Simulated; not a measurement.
**Single-point calculation of Pt2W**

Pt2W (Immm, 3 atoms in the cell), computed with DFT, PBEsol, plane waves, PAW, no spin polarisation.

The structure derives from a Materials Project entry.

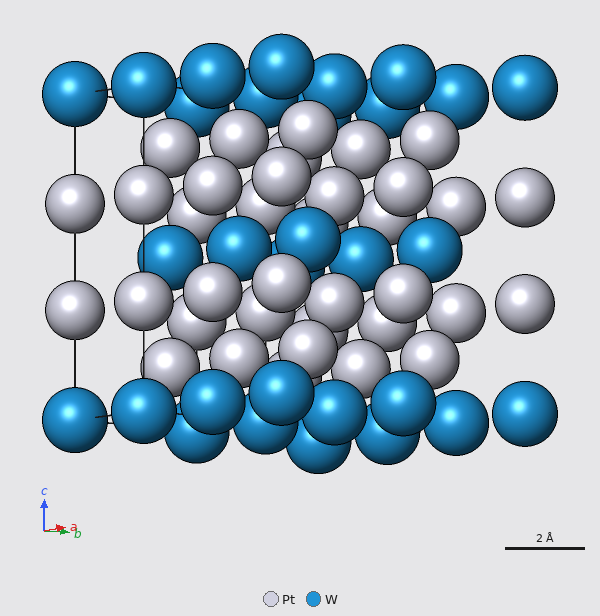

Fig. 1: The input geometry (spheres-only view of the cell 2 times as large as that of the calculation, set on its symmetry axes, repeated 3 × 2 × 1, seen at an oblique angle). An atom can appear more than once, as a periodic image.

### Key numbers

```json
{"quantity": "outcome", "value": "converged"}
{"quantity": "space group (tolerance 0.01 Å)", "value": "Immm (71)"}
{"quantity": "electrons treated", "value": "50"}
{"quantity": "free energy", "value": "−35024.9610 eV"}
{"quantity": "Fermi energy", "value": "23.500 eV"}
{"quantity": "pressure", "value": "−4.98 GPa"}
{"quantity": "largest force (length of the vector)", "value": "0.008 eV/Å"}
{"quantity": "hardware", "value": "4 threads of Arm Neoverse V1, 112 GiB of memory available, shared host"}
{"quantity": "wall time", "value": "0.6 s (CPU time 1.7 s)"}
{"quantity": "peak memory", "value": "0.3 GiB"}
```

### Notes

Settings chosen away from the usual ones: basis.ecutwfc = "22.0 Ry", kpoints.mp_grid.grid = [5, 5, 5]. These settings are looser than, or depart from, a standard set-up, so the numbers are not reference values for this system. The program warns: the cutoff is below the recommended one. Spin–orbit coupling is left out, which matters for Pt and W.

### Input
```yaml
crystal:
  lattice:
    - [-1.3863667527, 1.9822037087, 4.153264311]
    - [1.3863667527, -1.9822037087, 4.153264311]
    - [1.3863667527, 1.9822037087, -4.153264311]
  atoms:
    - { symbol: Pt, position: [0.6632247, 0.6632247, 0.0] }
    - { symbol: Pt, position: [0.3367753, 0.3367753, 0.0] }
    - { symbol: W, position: [0.0, 0.0, 0.0] }
basis:
  ecutwfc: "22.0 Ry"
  ecutrho_ratio: 4
kpoints:
  mp_grid: { grid: [5, 5, 5] }
hamiltonian:
  xc: pbesol
scf:
  occupations: { method: gaussian, width: 0.05 }
output:
  forces: true
  stress: true
```

Command:
```bash
dft run input.yaml --threads 4 --pin off --max-ram 9216MiB --backend cpu --events-out ev --progress --plain --runs-dir out
```

### The program's output
```
Warning: basis.ecutwfc = 299.325248705868 eV is below the records' recommended 420 eV, and the density's cutoff is lower with it unless basis.ecutrho_ratio is high enough to keep the records' density cutoff: compare with a run at a higher cutoff
Warning: basis.ecutrho_ratio = 4 (ecutrho = 1197.300994823472 eV) is below the records' recommended 1680 eV
basis.fft_grid_basis auto: the FFT boxes are laid along the combinations [[1, 0, 1], [0, 1, 1], [0, 0, 1]] of the cell's own vectors, 3.964, 2.773 and 4.806 Å long. The dense box has 24×16×30 points. Along the cell's own vectors, as sized, it would have 30×30×30, 2.34 times as many. Of the 8 symmetry operations that the crystal satisfies within crystal.symmetry.tolerance (time reversal apart; of a slab, those that keep its plane) the dense box along the cell's own vectors carries 8, and the one as laid loses 6 of those. basis.fft_grid_basis: typed keeps the cell's own vectors: state it where this run's energies or levels are differenced outside the engine with another run's, or held beside a run that keeps those vectors.
Engine: dft, aarch64-unknown-linux-gnu
Pseudopotentials: kind: paw
Pseudopotential: Pt, paw, valence charge 18, recommended cutoff 420 eV (normal), Pt.paw
Pseudopotential: W, paw, valence charge 14, recommended cutoff 420 eV (normal), W.paw
Functional definition: PBEsol
  exchange = pbesol_x
  correlation = pbesol_c
Crystal: 3 atoms, lattice volume = 45.654 Å³
Basis set: ecut = 299.325248705868 eV, 541 PW (Γ), FFT grids on a1+a3, a2+a3, a3, exchange–correlation on 48×32×60 points (8 copies of the dense FFT grid, shifted against one another)
Bands: 30, of which v1, the nominal top of the filled ones, is band 25 counted from 1 (24 counted from 0)
Symmetry: 8 space group operations
Space group: Immm (ITA 71), of the structure as read, at distance tolerance 3.6e-5 Å
k-points: 27 of 125
Non-local potential: Pt, projectors of the file, l = 0: 3, l = 1: 2, l = 2: 2, l = 3: 1
Non-local potential: W, projectors of the file, l = 0: 3, l = 1: 2, l = 2: 2, l = 3: 1
PAW form: soft (Blöchl's): semilocal exchange-correlation on the pseudo side does not see the compensation charge
PAW frozen core: Pt, regenerated for the run's functional, and the local potential with it (the file was generated under x = pbe(κ = 0.804, μ = 0.2195149727645171), c = pbe(β = 0.06672455060314922))
PAW frozen core: W, regenerated for the run's functional, and the local potential with it (the file was generated under x = pbe(κ = 0.804, μ = 0.2195149727645171), c = pbe(β = 0.06672455060314922))
PAW one-centre angular grid: Pt, 590 points (default); XC on 64 Gauss nodes
PAW one-centre angular grid: W, 590 points (default); XC on 64 Gauss nodes
Initial density: superposition of atomic densities (neutral atoms: chi_scale 0, normalization atom), corrected by the library's trained network
Initial wavefunctions: pseudopotential atomic-orbital guess
Functional: x = pbesol(κ = 0.804, μ = 0.12345679012345678), c = pbesol(β = 0.046)
SCF iter   1: F=—  HF=-35024.972885 eV  |F-HF|=—  |Δ(HF+E_count)|=         —  Δρ=1.24e-2  dr2=5.42e-2  ethr=1.77e-3  ⟨swp⟩=4.3  Hψ=2680  notcnv=0
preconditioner: auto → Resta (q_TF=auto, 2.770 Å⁻¹)  ε∞=18.7  [insulator: Δε(μ)=0.111 eV  Ē_g=6.662 eV  σ=0.050 eV  W_gap=0.88  n_scr=18 (ndim 8)  ℏωp=28.0 eV  f_vac=0.000  D(μ)=1.17/eV (n_scr^D=6)  ε∞_Penn≈18.7]
SCF iter   2: F=—  HF=-35024.963113 eV  |F-HF|=—  |Δ(HF+E_count)|=   9.77e-3  Δρ=5.60e-3  dr2=9.49e-3  ethr=1.08e-4  ⟨swp⟩=2.9  Hψ=1446  notcnv=0  defer=10
SCF iter   3: F=—  HF=-35024.961060 eV  |F-HF|=—  |Δ(HF+E_count)|=   2.05e-3  Δρ=9.56e-4  dr2=2.35e-4  ethr=1.90e-5  ⟨swp⟩=2.2  Hψ=1237  notcnv=0  defer=10
SCF iter   4: F=—  HF=-35024.961061 eV  |F-HF|=—  |Δ(HF+E_count)|=   1.26e-6  Δρ=1.20e-4  dr2=4.84e-6  ethr=4.71e-7  ⟨swp⟩=2.5  Hψ=1348  notcnv=0  defer=10
SCF iter   5: F=—  HF=-35024.961033 eV  |F-HF|=—  |Δ(HF+E_count)|=   2.78e-5  Δρ=2.46e-5  dr2=2.69e-7  ethr=9.68e-9  ⟨swp⟩=2.3  Hψ=1344  notcnv=0  defer=10
SCF iter   6: F=-35024.961033 eV  HF=-35024.961033 eV  |F-HF|=3.86e-9  |Δ(HF+E_count)|=   5.90e-8  Δρ=4.66e-6  dr2=8.80e-9  ethr=2.00e-10  ⟨swp⟩=4.0  Hψ=2633  notcnv=0
SCF 1 converged in 6 iterations: F = -35024.961033 eV  dr2 = 8.80e-9
  greatest PAW one-centre occupation: 1.000 electrons in one spin orbital (limit 2), on the Pt atom at site 1 (counted from 0), in its partial waves of l = 0
```

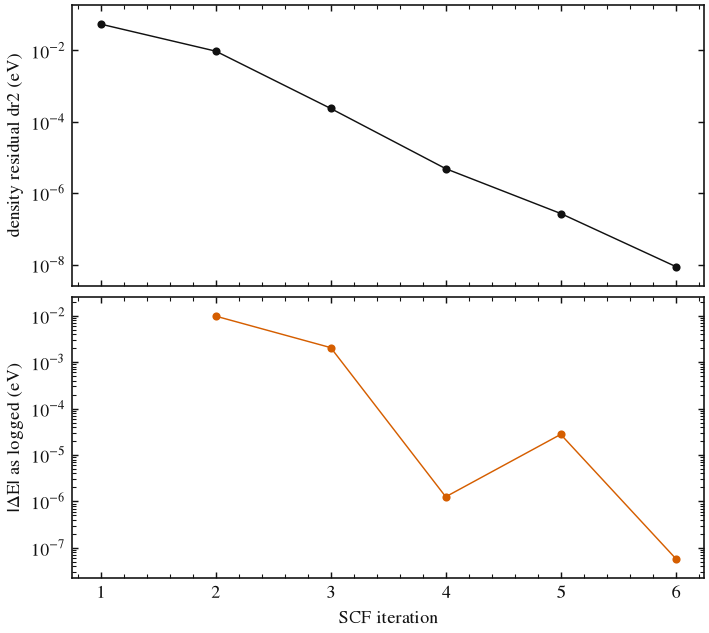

Fig. 2: Convergence of the self-consistent field: density residual dr2 and size of the energy change against the SCF iteration. The residual falls at every step.

```
SCF converged after 6 iterations
Free energy (F): -35024.961033 eV
Harris-Foulkes:  -35024.961033 eV  (|F-HF|=3.86e-9)
Internal energy: -35024.959575 eV  (E = F + TS)
E sigma→0 (E₀):  -35024.960304 eV
Entropy (-TS):   -0.001458 eV (-0.486 meV/atom)
Fermi energy:    23.499581 eV
--- Per-component energies (eV) ---
  E_band       = -346.403646
  E_kinetic    = 1729.242344
  E_local      = -3606.565703  (includes V_loc(G=0)·N_el)
  E_nonlocal   = 401.525497
  E_hartree    = 1341.230421
  E_xc         = -787.930461
  E_vxc        = -846.166550  (∫ρ·V_xc dr)
  E_paw        = -27066.296533  (= ΣΔE_a)
  E_vpaw       = -706.898201  (= ΣTr[D̂ρ^β])
  E_aug_tail   = 0.000048  (compensation charges beyond the density's cutoff)
  E_ewald      = -7036.960943
  E_core_change = 0.795755  (= ΣΔE_core)
  E_smearing   = -0.001458  (= −TS)
  E_closure    = 0.000000  (closes the sum)
  Σ components = -35024.961033   (vs F -35024.961033, Δ=0.00e0)
--- Forces (eV/Å), atoms counted from 1 ---
  atom   1  Pt     0.00000000    -0.00000000    -0.00756973
  atom   2  Pt     0.00000000     0.00000000     0.00756973
  atom   3  W      0.00000000    -0.00000000     0.00000000
  max |Σ_I F_I| component: 1.73e-18 eV/Å
--- Stress (GPa, compression-positive) ---
       -1.321717       0.000000       0.000000
        0.000000      -7.835762      -0.000000
        0.000000      -0.000000      -5.771408
  P = ⅓ Tr σ = -4.9763 GPa (-49.763 kbar)
```
